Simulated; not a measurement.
# Single-point calculation of Ni3Si

The run: single-point calculation of Ni3Si (4 atoms in the cell). Method and program: DFT, PBEsol, plane waves, PAW, no spin polarisation.

The structure derives from an entry of the Crystallography Open Database. Figures and captions count atoms from 1; the log counts them from 0 in places.

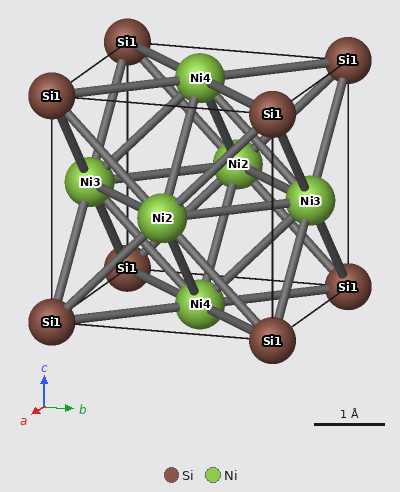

*The input geometry (ball-and-stick view of the cell of the calculation, seen slightly off an axis; atoms are numbered from 1 in the order of the input).*

Near neighbours in the crystal (not all of them lie inside the picture): Si has 12 Ni at 2.37 Å; Ni has 8 Ni at 2.37 Å and 4 Si at 2.37 Å.

### Input file
```yaml
crystal:
  lattice:
    - [3.3510330275, 0.0, 0.0]
    - [0.0, 3.3510330275, 0.0]
    - [0.0, 0.0, 3.3510330275]
  atoms:
    - { symbol: Si, position: [0.0, 0.0, 0.0] }
    - { symbol: Ni, position: [0.0, 0.5, 0.5] }
    - { symbol: Ni, position: [0.5, 0.0, 0.5] }
    - { symbol: Ni, position: [0.5, 0.5, 0.0] }
basis:
  ecutrho_ratio: 6
kpoints:
  mp_grid: { grid: [12, 12, 12] }
hamiltonian:
  xc: pbesol
scf:
  occupations: { method: gaussian, width: 0.1 }
  lower_state_search: "off"
output:
  forces: true
  eigenvalues: true
  stress: true
```

Hardware: 1 thread of Arm Neoverse V2, 112 GiB of memory available, shared host.

Run as:
```bash
dft run input.yaml --threads 1 --pin off --max-ram 2560MiB --backend cpu --events-out ev --progress --plain --runs-dir out
```

### Log
```
Engine: dft, aarch64-unknown-linux-gnu
Pseudopotentials: kind: paw
Pseudopotential: Si, paw, valence charge 4, recommended cutoff 420 eV (normal), Si.paw
Pseudopotential: Ni, paw, valence charge 18, recommended cutoff 420 eV (normal), Ni.paw
Functional definition: PBEsol
  exchange = pbesol_x
  correlation = pbesol_c
Crystal: 4 atoms, lattice volume = 37.630 Å³
Basis set: ecut = 420 eV, 739 PW (Γ), exchange–correlation on 60×60×60 points (8 copies of the dense FFT grid, shifted against one another)
Bands: 35, of which v1, the nominal top of the filled ones, is band 29 counted from 1 (28 counted from 0)
Symmetry: 48 space group operations
Space group: Pm-3m (ITA 221), of the structure as read, at distance tolerance 3.4e-5 Å
k-points: 84 of 1728
Non-local potential: Si, projectors of the file, l = 0: 2, l = 1: 2, l = 2: 2
Non-local potential: Ni, projectors of the file, l = 0: 3, l = 1: 2, l = 2: 3, l = 3: 1
PAW form: soft (Blöchl's): semilocal exchange-correlation on the pseudo side does not see the compensation charge
PAW frozen core: Si, regenerated for the run's functional, and the local potential with it (the file was generated under x = pbe(κ = 0.804, μ = 0.2195149727645171), c = pbe(β = 0.06672455060314922))
PAW frozen core: Ni, regenerated for the run's functional, and the local potential with it (the file was generated under x = pbe(κ = 0.804, μ = 0.2195149727645171), c = pbe(β = 0.06672455060314922))
PAW one-centre angular grid: Si, 110 points (default); XC on 64 Gauss nodes
PAW one-centre angular grid: Ni, 590 points (default); XC on 64 Gauss nodes
Initial density: superposition of atomic densities (neutral atoms: chi_scale 0, normalization atom), corrected by the library's trained network
Initial wavefunctions: pseudopotential atomic-orbital guess
Functional: x = pbesol(κ = 0.804, μ = 0.12345679012345678), c = pbesol(β = 0.046)
SCF iter   1: F=—  HF=-18038.239448 eV  |F-HF|=—  |Δ(HF+E_count)|=         —  Δρ=2.38e-2  dr2=1.07e-1  ethr=1.77e-3  ⟨swp⟩=5.4  Hψ=10729  notcnv=0
preconditioner: auto → Kerker (q_TF=auto, 2.932 Å⁻¹)  [metal: Δε(μ)=0.020 eV  Ē_g=8.345 eV  σ=0.100 eV  W_gap=0.11  n_scr=18 (ndim 8)  ℏωp=35.3 eV  f_vac=0.001  D(μ)=1.95/eV (n_scr^D=18)]
SCF iter   2: F=—  HF=-18038.219451 eV  |F-HF|=—  |Δ(HF+E_count)|=   2.00e-2  Δρ=5.57e-3  dr2=6.15e-3  ethr=1.84e-4  ⟨swp⟩=2.2  Hψ=5672  notcnv=0  defer=97
SCF iter   3: F=—  HF=-18038.218050 eV  |F-HF|=—  |Δ(HF+E_count)|=   1.40e-3  Δρ=1.89e-3  dr2=8.63e-4  ethr=1.06e-5  ⟨swp⟩=1.7  Hψ=3320  notcnv=0  defer=97
SCF iter   4: F=—  HF=-18038.217712 eV  |F-HF|=—  |Δ(HF+E_count)|=   3.38e-4  Δρ=4.49e-4  dr2=8.26e-5  ethr=1.49e-6  ⟨swp⟩=2.0  Hψ=4063  notcnv=0  defer=97
SCF iter   5: F=—  HF=-18038.217723 eV  |F-HF|=—  |Δ(HF+E_count)|=   1.07e-5  Δρ=9.31e-5  dr2=7.31e-6  ethr=1.42e-7  ⟨swp⟩=2.3  Hψ=4125  notcnv=0  defer=97
SCF iter   6: F=—  HF=-18038.217721 eV  |F-HF|=—  |Δ(HF+E_count)|=   2.06e-6  Δρ=2.14e-5  dr2=2.45e-7  ethr=1.26e-8  ⟨swp⟩=2.1  Hψ=4305  notcnv=0  defer=97
SCF iter   7: F=-18038.217721 eV  HF=-18038.217721 eV  |F-HF|=1.26e-9  |Δ(HF+E_count)|=   9.81e-8  Δρ=3.80e-6  dr2=3.60e-9  ethr=1.72e-10  ⟨swp⟩=8.2  Hψ=13761  notcnv=0
SCF 1 converged in 7 iterations: F = -18038.217721 eV  dr2 = 3.60e-9
  greatest PAW one-centre occupation: 1.001 electrons in one spin orbital (limit 2), on the Ni atom at site 2 (counted from 0), in its partial waves of l = 1
SCF converged after 7 iterations
Free energy (F): -18038.217721 eV
Harris-Foulkes:  -18038.217721 eV  (|F-HF|=1.26e-9)
Internal energy: -18038.208352 eV  (E = F + TS)
E sigma→0 (E₀):  -18038.213037 eV
Entropy (-TS):   -0.009368 eV (-2.342 meV/atom)
Fermi energy:    20.508405 eV
--- Per-component energies (eV) ---
  E_band       = -690.658956
  E_kinetic    = 910.406634
  E_local      = -10993.684627  (includes V_loc(G=0)·N_el)
  E_nonlocal   = 1932.194925
  E_hartree    = 4709.100220
  E_xc         = -318.100719
  E_vxc        = -388.054432  (∫ρ·V_xc dr)
  E_paw        = -5282.129037  (= ΣΔE_a)
  E_vpaw       = -1569.721955  (= ΣTr[D̂ρ^β])
  E_aug_tail   = 0.000434  (compensation charges beyond the density's cutoff)
  E_ewald      = -8996.619609
  E_core_change = 0.623427  (= ΣΔE_core)
  E_smearing   = -0.009368  (= −TS)
  E_closure    = 0.000000  (closes the sum)
  Σ components = -18038.217721   (vs F -18038.217721, Δ=0.00e0)
--- Forces (eV/Å), atoms counted from 1 ---
  atom   1  Si    -0.00000000    -0.00000000    -0.00000000
  atom   2  Ni     0.00000000    -0.00000000    -0.00000000
  atom   3  Ni    -0.00000000    -0.00000000     0.00000000
  atom   4  Ni     0.00000000    -0.00000000    -0.00000000
  max |Σ_I F_I| component: 1.25e-28 eV/Å
--- Stress (GPa, compression-positive) ---
       29.228470       0.000000       0.000000
        0.000000      29.228470       0.000000
        0.000000       0.000000      29.228470
  P = ⅓ Tr σ = 29.2285 GPa (292.285 kbar)
--- Band table (eV; the first three rows and the last of 84) ---
  k-point 0: bands = ["-82.6956", "-82.6293", "-82.6293", "-43.3552", "-43.3552", "-43.3552", "-43.2496", "-43.2496", "-43.2496", "-43.0339", "-43.0339", "-43.0339", "7.3839", "14.6056", "15.5055", "15.5055", "16.1280", "16.1280", "16.1280", "18.6012", "18.6012", "18.6012", "19.4039", "19.4039", "19.4039", "19.7623", "19.7623", "20.1733", "20.5585", "20.5585", "20.5585", "26.6604", "27.4697", "27.4697", "32.0378"]
  k-point 1: bands = ["-82.6946", "-82.6303", "-82.6293", "-43.3529", "-43.3529", "-43.3520", "-43.2504", "-43.2504", "-43.2499", "-43.0377", "-43.0355", "-43.0355", "7.4755", "14.6362", "15.3927", "15.5740", "16.1263", "16.1263", "16.1569", "18.4100", "18.4100", "18.5680", "19.1243", "19.4981", "19.4981", "19.7643", "19.7757", "20.1307", "20.5586", "20.7278", "20.7278", "26.8196", "27.4342", "27.7564", "31.7475"]
  k-point 2: bands = ["-82.6917", "-82.6332", "-82.6292", "-43.3463", "-43.3463", "-43.3429", "-43.2526", "-43.2526", "-43.2505", "-43.0484", "-43.0400", "-43.0400", "7.7471", "14.5954", "15.1467", "15.7721", "16.1166", "16.1166", "16.2402", "18.1087", "18.1087", "18.4729", "18.6491", "19.4993", "19.4993", "19.6815", "19.7649", "20.0083", "20.5589", "21.2590", "21.2590", "26.9109", "27.3319", "28.7216", "30.7751"]
  k-point 83: bands = ["-82.6511", "-82.6511", "-82.6511", "-43.3851", "-43.3851", "-43.3851", "-43.3213", "-43.1612", "-43.1612", "-43.1612", "-42.9907", "-42.9907", "11.5191", "15.3654", "15.3654", "15.3654", "16.1867", "16.1867", "16.1867", "17.7861", "17.7861", "17.7861", "18.7224", "18.7224", "18.7224", "18.9885", "18.9885", "19.6946", "20.2704", "20.2704", "20.2704", "22.3952", "25.1131", "25.1131", "25.1131"]
```

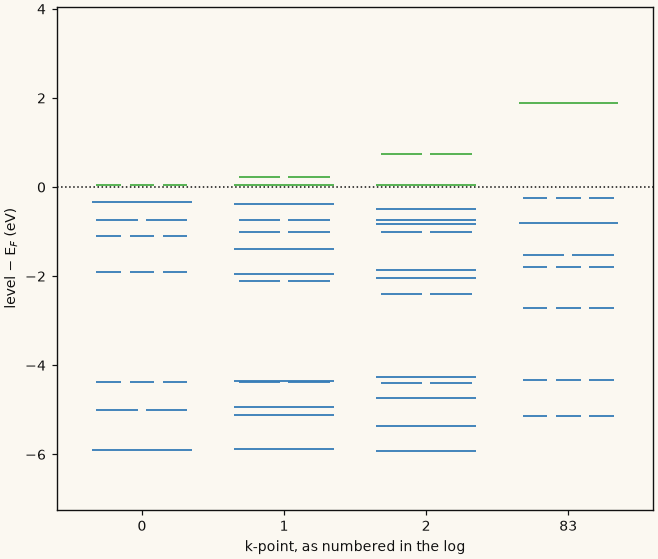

*Kohn–Sham levels near the Fermi level (dotted) at the few k-points that the log prints; levels within 0.02 eV of each other stand side by side.*

The system is metallic on the full mesh.

### Results in brief

- outcome: converged
- space group (tolerance 0.01 Å): Pm-3m (221)
- electrons treated: 58
- free energy: −18038.2177 eV
- Fermi energy: 20.508 eV
- gap on the k-point mesh: none (metallic)
- pressure: 29.23 GPa
- largest force (length of the vector): under 0.001 eV/Å
- wall time: 5.5 s
- peak memory: 0.37 GiB

### Notes

Settings chosen away from the usual ones: basis.ecutrho_ratio set to 6; scf.lower_state_search set to off; hamiltonian.xc set to pbesol (from pbe); basis.ecutwfc removed. The run has no spin polarisation, so a magnetic state may lie lower. The cell is under a pressure of 29 GPa at this level, so it is not at its equilibrium volume.
